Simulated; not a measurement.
# How the atoms of LaIrSi₃ vibrate

LaIrSi₃ (space group I4mm, No. 107), a = 4.254 Å and c = 9.816 Å. Drawn are three of the zone-centre modes. The arrows give direction and relative size of each atom's displacement. Modes computed with PBEsol by linear response (a plane-wave cutoff of 420 eV and 14 × 14 × 14 k-points), at the computed lattice constants.

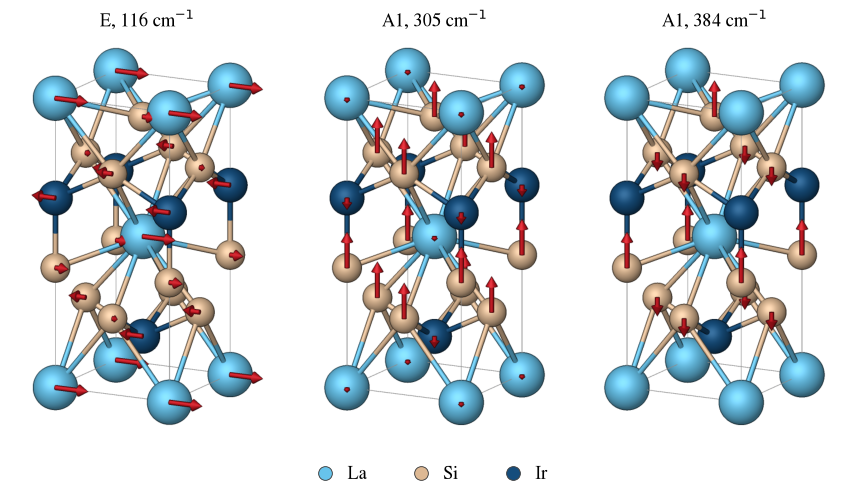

The E mode at 116 cm⁻¹ is twofold, so the motion can also point elsewhere; in it La has 55 % of the kinetic energy. The A1 mode at 305 cm⁻¹: Si has 77 % of the kinetic energy. The A1 mode at 384 cm⁻¹: Si has 98 % of the kinetic energy.

Measured cost: 2.6 min on 8 threads of Arm Neoverse V2, shared host (DFPT phonons, PBEsol, LaSi3Ir, 5 atoms, k-mesh 14×14×14, cutoff 420 eV).
